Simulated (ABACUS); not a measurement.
**Band-structure run, with input and output: Al**

Al (Fm-3m, 1 atom in the cell), computed with Kohn-Sham DFT of a periodic cell, B86bPBE, unnamed-code NC PBE, no spin polarisation (ABACUS 3.10.1).

The structure derives from an entry of the Crystallography Open Database. It belongs to a series of runs on one base structure; here: bands on the converged density.

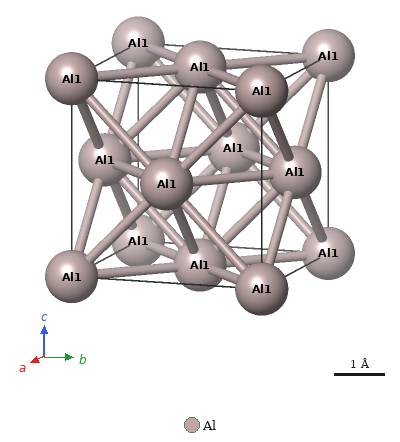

**Figure 1.** The input geometry (ball-and-stick view of the cell 4 times as large as that of the calculation, set on its symmetry axes, seen slightly off an axis; atoms are numbered from 1 in the order of the input). Near neighbours in the crystal (not all of them lie inside the picture): Al has 12 Al at 2.86 Å.

## Results in brief

| quantity | value |
| --- | --- |
| outcome | converged |
| space group (tolerance 0.01 Å) | Fm-3m (225) |
| electrons treated | 3 |
| Fermi energy of the self-consistent step | 7.838 eV |
| hardware | 4 threads of Intel Xeon (Granite Rapids), 16 GiB of memory available, shared host |
| wall time | 0.94 s (CPU time 3.3 s) |
| peak memory | 0.36 GiB |

## Input
```
INPUT_PARAMETERS
suffix              Al
calculation         nscf
basis_type          pw
pseudo_dir          ./
symmetry            -1
dft_functional      GGA_X_B86_MGC+GGA_C_PBE
ecutwfc             41.0
pseudo_rcut         10
nspin               1
nbands              12
ks_solver           dav
smearing_method     fd
smearing_sigma      0.00367493
scf_thr             1e-08
scf_nmax            100
mixing_type         broyden
mixing_beta         0.7
init_chg            file
pw_diag_thr         1e-07
out_band            1
kpar                4
```

## File STRU
```
ATOMIC_SPECIES
Al 26.9815 Al.upf

LATTICE_CONSTANT
1.8897261246

LATTICE_VECTORS
-2.0248050000 0.0000000000 2.0248050000
0.0000000000 2.0248050000 2.0248050000
-2.0248050000 2.0248050000 0.0000000000

ATOMIC_POSITIONS
Direct

Al
0.0
1
0.0000000000 0.0000000000 0.0000000000 1 1 1
```

## File KPT
```
K_POINTS
12
Line
0.00000000 0.00000000 0.00000000 10 // G
0.50000000 0.00000000 0.50000000 10 // X
0.50000000 0.25000000 0.75000000 10 // W
0.37500000 0.37500000 0.75000000 10 // K
0.00000000 0.00000000 0.00000000 10 // G
0.50000000 0.50000000 0.50000000 10 // L
0.62500000 0.25000000 0.62500000 10 // U
0.50000000 0.25000000 0.75000000 10 // W
0.50000000 0.50000000 0.50000000 10 // L
0.37500000 0.37500000 0.75000000 1 // K
0.62500000 0.25000000 0.62500000 10 // U
0.50000000 0.00000000 0.50000000 1 // X
```

Run as:
```bash
OMP_NUM_THREADS=1 mpirun -np 4 abacus > log
```

## Output
```
ABACUS v3.10.1

               Atomic-orbital Based Ab-initio Computation at UStc

 ------------------------------------------------------------------------------------

 READING GENERAL INFORMATION
                           global_out_dir = OUT.Al/
                           global_in_card = INPUT
                               pseudo_dir = ./
                              orbital_dir =
                                    DSIZE = 4
                                    GSIZE = 1

 READING UNITCELL INFORMATION
                                    ntype = 1
                  lattice constant (Bohr) = 1.88973
              lattice constant (Angstrom) = 1

 READING ATOM TYPE 1
                               atom label = Al
                      L=0, number of zeta = 1
                      L=1, number of zeta = 1
                      L=2, number of zeta = 1
             number of atom for this type = 1

                        TOTAL ATOM NUMBER = 1
DIRECT COORDINATES
    atom                   x                   y                   z     mag                  vx                  vy                  vz
taud_Al1            0.0000000000        0.0000000000        0.0000000000  0.0000        0.0000000000        0.0000000000        0.0000000000

                          Volume (Bohr^3) = 112.041
                             Volume (A^3) = 16.6027

 Lattice vectors: (Cartesian coordinate: in unit of a_0)
             -2.02481                  +0            +2.02481
                   +0            +2.02481            +2.02481
             -2.02481            +2.02481                  +0
 Reciprocal vectors: (Cartesian coordinate: in unit of 2 pi/a_0)
            -0.246937           -0.246937           +0.246937
            +0.246937           +0.246937           +0.246937
            -0.246937           +0.246937           -0.246937
 The esolver type has been set to : ksdft_pw

                PAO radial cut off (Bohr) = 10

 Read in pseudopotential file is Al.upf
                     pseudopotential type = NC
          exchange-correlation functional = PBE
                 nonlocal core correction = 1
                        valence electrons = 3
                                     lmax = 2
                           number of zeta = 2
                     number of projectors = 6
                           L of projector = 0
                           L of projector = 0
                           L of projector = 1
                           L of projector = 1
                           L of projector = 2
                           L of projector = 2
 XC functional updated to : GGA_X_B86_MGC+GGA_C_PBE
          exchange-correlation functional = GGA_X_B86_MGC+GGA_C_PBE
     initial pseudo atomic orbital number = 4

 SETUP THE ELECTRONS NUMBER
            electron number of element Al = 3
      total electron number of element Al = 3
            AUTOSET number of electrons:  = 3
                           occupied bands = 2
                                   NBANDS = 12
                                   NLOCAL = 9

 SETUP THE PLANE WAVE BASIS
 energy cutoff for charge/potential (unit:Ry) = 164
            fft grid for charge/potential = [ 24, 24, 24 ]
                        fft grid division = [ 1, 1, 1 ]
        big fft grid for charge/potential = [ 24, 24, 24 ]
                                     nbxx = 13824
                                     nrxx = 13824

 SETUP PLANE WAVES FOR CHARGE/POTENTIAL
                    number of plane waves = 3943
                         number of sticks = 337

 PARALLEL PW FOR CHARGE/POTENTIAL
     PROC   COLUMNS(POT)             PW
        1            337           3943
 --------------- sum -------------------
        1            337           3943
                            number of |g| = 83
                                  max |g| = 14.8177
                                  min |g| = 0

----------- Double Check Mixing Parameters Begin ------------
mixing_type: broyden
mixing_beta: 0.7
mixing_gg0: 1
mixing_gg0_min: 0.1
mixing_ndim: 8
----------- Double Check Mixing Parameters End ------------

 SETUP K-POINTS
                                    nspin = 1
                                   nkstot = 102
K-POINTS DIRECT COORDINATES
 KPOINTS    DIRECT_X    DIRECT_Y    DIRECT_Z  WEIGHT
       1  0.00000000  0.00000000  0.00000000  1.0000
       2  0.05000000  0.00000000  0.05000000  1.0000
       3  0.10000000  0.00000000  0.10000000  1.0000
       4  0.15000000  0.00000000  0.15000000  1.0000
       5  0.20000000  0.00000000  0.20000000  1.0000
       6  0.25000000  0.00000000  0.25000000  1.0000
       7  0.30000000  0.00000000  0.30000000  1.0000
       8  0.35000000  0.00000000  0.35000000  1.0000
       9  0.40000000  0.00000000  0.40000000  1.0000
      10  0.45000000  0.00000000  0.45000000  1.0000
      11  0.50000000  0.00000000  0.50000000  1.0000
      12  0.50000000  0.02500000  0.52500000  1.0000
      13  0.50000000  0.05000000  0.55000000  1.0000
      14  0.50000000  0.07500000  0.57500000  1.0000
      15  0.50000000  0.10000000  0.60000000  1.0000
      16  0.50000000  0.12500000  0.62500000  1.0000
      17  0.50000000  0.15000000  0.65000000  1.0000
      18  0.50000000  0.17500000  0.67500000  1.0000
      19  0.50000000  0.20000000  0.70000000  1.0000
      20  0.50000000  0.22500000  0.72500000  1.0000
      21  0.50000000  0.25000000  0.75000000  1.0000
      22  0.48750000  0.26250000  0.75000000  1.0000
      23  0.47500000  0.27500000  0.75000000  1.0000
      24  0.46250000  0.28750000  0.75000000  1.0000
      25  0.45000000  0.30000000  0.75000000  1.0000
      26  0.43750000  0.31250000  0.75000000  1.0000
      27  0.42500000  0.32500000  0.75000000  1.0000
      28  0.41250000  0.33750000  0.75000000  1.0000
      29  0.40000000  0.35000000  0.75000000  1.0000
      30  0.38750000  0.36250000  0.75000000  1.0000
[... 72 further k points ...]

           k-point number in this process = 26
       minimum distributed K point number = 25

[... K-POINTS CARTESIAN COORDINATES: 26 rows ...]

[... K-POINTS DIRECT COORDINATES: 26 rows ...]

 SETUP PLANE WAVES FOR WAVE FUNCTIONS
     energy cutoff for wavefunc (unit:Ry) = 41
              fft grid for wave functions = [ 24, 24, 24 ]
                    number of plane waves = 725
                         number of sticks = 109

 PARALLEL PW FOR WAVE FUNCTIONS
     PROC   COLUMNS(POT)             PW
        1            109            725
 --------------- sum -------------------
        1            109            725

 SETUP NONLOCAL PSEUDOPOTENTIALS IN PLANE WAVE BASIS
 Al non-local projectors:
 projector 1 L=0
 projector 2 L=0
 projector 3 L=1
 projector 4 L=1
 projector 5 L=2
 projector 6 L=2
      TOTAL NUMBER OF NONLOCAL PROJECTORS = 18

 Init Non-Local PseudoPotential table :
 Init Non-Local-Pseudopotential done.

                                     npwx = 531

 Make real space PAO into reciprocal space.
       max mesh points in Pseudopotential = 1001
     dq(describe PAO in reciprocal space) = 0.01
                                    max q = 773

 number of pseudo atomic orbitals for Al is 2
WARNING: norm of atomic wavefunction # 1 of atomic type Al is 0.99999, renormalized
WARNING: norm of atomic wavefunction # 2 of atomic type Al is 0.998797, renormalized

 -------------------------------------------
 NONSELF-CONSISTENT
 -------------------------------------------
                                 init_chg = file
 try to read charge from file
 Read in the charge density: OUT.Al//Al-CHARGE-DENSITY.restart

 PW ALGORITHM --------------- ION=   1  ELEC=   1--------------------------------
 k(1/102) Iter steps (avg)=11 threshold=1e-07
 k(2/102) Iter steps (avg)=12 threshold=1e-07
 k(3/102) Iter steps (avg)=12 threshold=1e-07
 k(4/102) Iter steps (avg)=13 threshold=1e-07
 k(5/102) Iter steps (avg)=13 threshold=1e-07
 k(6/102) Iter steps (avg)=15 threshold=1e-07
 k(7/102) Iter steps (avg)=14 threshold=1e-07
 k(8/102) Iter steps (avg)=26 threshold=1e-07
 k(9/102) Iter steps (avg)=26 threshold=1e-07
 k(10/102) Iter steps (avg)=25 threshold=1e-07
 k(11/102) Iter steps (avg)=23 threshold=1e-07
 k(12/102) Iter steps (avg)=21 threshold=1e-07
 k(13/102) Iter steps (avg)=22 threshold=1e-07
 k(14/102) Iter steps (avg)=23 threshold=1e-07
 k(15/102) Iter steps (avg)=23 threshold=1e-07
 k(16/102) Iter steps (avg)=18 threshold=1e-07
 k(17/102) Iter steps (avg)=18 threshold=1e-07
 k(18/102) Iter steps (avg)=21 threshold=1e-07
 k(19/102) Iter steps (avg)=29 threshold=1e-07
 k(20/102) Iter steps (avg)=18 threshold=1e-07
 k(21/102) Iter steps (avg)=25 threshold=1e-07
 k(22/102) Iter steps (avg)=26 threshold=1e-07
 k(23/102) Iter steps (avg)=29 threshold=1e-07
 k(24/102) Iter steps (avg)=23 threshold=1e-07
 k(25/102) Iter steps (avg)=17 threshold=1e-07
 k(26/102) Iter steps (avg)=15 threshold=1e-07
[... levels at 26 k points of this process ...]

 Density error is 0.00000000000
                          Error Threshold = 1.00000000000e-07
----------------------------------------------------------
     Energy           Rydberg                 eV
----------------------------------------------------------
 E_KohnSham     -12.1870331144       -165.8130920706
 E_KS(sigma->0) -12.1866588148       -165.8079994626
 E_Harris       -12.1870331144       -165.8130920706
 E_band         0.9150339840         12.4496760457
 E_one_elec     3.0954741921         42.1160870241
 E_Hartree      0.0076539886         0.1041378578
 E_xc           -9.8973277602        -134.6600525116
 E_Ewald        -5.3920849356        -73.3630792248
 E_entropy(-TS) -0.0007485993        -0.0101852161
 E_descf        0.0000000000         0.0000000000
 E_exx          0.0000000000         0.0000000000
 E_Fermi        0.4947535825         6.7314678275
----------------------------------------------------------

 charge density convergence is achieved
 final etot is -165.81309207 eV
 EFERMI = 6.7314678275 eV

 STATE ENERGY(eV) AND OCCUPATIONS    NSPIN == 1
 1/26 kpoint (Cartesian) = 0.0000 0.0000 0.0000 (531 pws)
       1       -3.22425      0.0196078
       2        20.4371        0.00000
       3        20.4371        0.00000
       4        20.4371        0.00000
       5        21.8795        0.00000
       6        21.8795        0.00000
       7        21.8795        0.00000
       8        24.2956        0.00000
       9        27.1626        0.00000
      10        27.1626        0.00000
      11        30.1053        0.00000
      12        32.4265        0.00000

 2/26 kpoint (Cartesian) = -0.024694 0.0000 0.0000 (531 pws)
       1       -3.13394      0.0196078
       2        19.5436        0.00000
       3        19.5436        0.00000
       4        19.8060        0.00000
       5        21.6610        0.00000
       6        22.9039        0.00000
       7        22.9039        0.00000
       8        25.1066        0.00000
       9        26.0498        0.00000
      10        27.2456        0.00000
      11        30.0756        0.00000
      12        32.5299        0.00000

 3/26 kpoint (Cartesian) = -0.049387 0.0000 0.0000 (515 pws)
       1       -2.86337      0.0196078
       2        18.3124        0.00000
       3        18.3124        0.00000
       4        18.6118        0.00000
       5        21.0935        0.00000
       6        23.7244        0.00000
       7        24.5178        0.00000
       8        24.5178        0.00000
       9        26.8404        0.00000
      10        27.4939        0.00000
      11        30.6569        0.00000
      12        32.8486        0.00000

 4/26 kpoint (Cartesian) = -0.074081 0.0000 0.0000 (504 pws)
       1       -2.41360      0.0196078
       2        17.1805        0.00000
       3        17.1805        0.00000
       4        17.3944        0.00000
       5        20.3414        0.00000
       6        21.1534        0.00000
       7        26.2506        0.00000
       8        26.2506        0.00000
       9        27.9053        0.00000
      10        28.9564        0.00000
      11        31.6530        0.00000
      12        33.4108        0.00000

 5/26 kpoint (Cartesian) = -0.098775 0.0000 0.0000 (496 pws)
       1       -1.78639      0.0196078
       2        16.1880    1.42492e-84
       3        16.1880    1.42492e-84
       4        16.2885    1.90994e-85
       5        18.5718        0.00000
       6        19.5634        0.00000
       7        27.9986        0.00000
       8        27.9986        0.00000
       9        28.4730        0.00000
      10        31.3188        0.00000
      11        32.8689        0.00000
      12        34.2706        0.00000

 6/26 kpoint (Cartesian) = -0.12347 0.0000 0.0000 (504 pws)
       1      -0.984268      0.0196078
       2        15.3330    3.80215e-77
       3        15.3447    3.01274e-77
       4        15.3447    3.01274e-77
       5        16.0941    9.31583e-84
       6        18.8052        0.00000
       7        29.1879        0.00000
       8        29.6576        0.00000
       9        29.6576        0.00000
      10        33.8868        0.00000
      11        34.2248        0.00000
      12        35.5017        0.00000

[... levels at 20 further k points ...]

 --------------------------------------------
 !FINAL_ETOT_IS -165.8130920706245 eV
 --------------------------------------------

 Output bands in file: OUT.Al/BANDS_1.dat
```
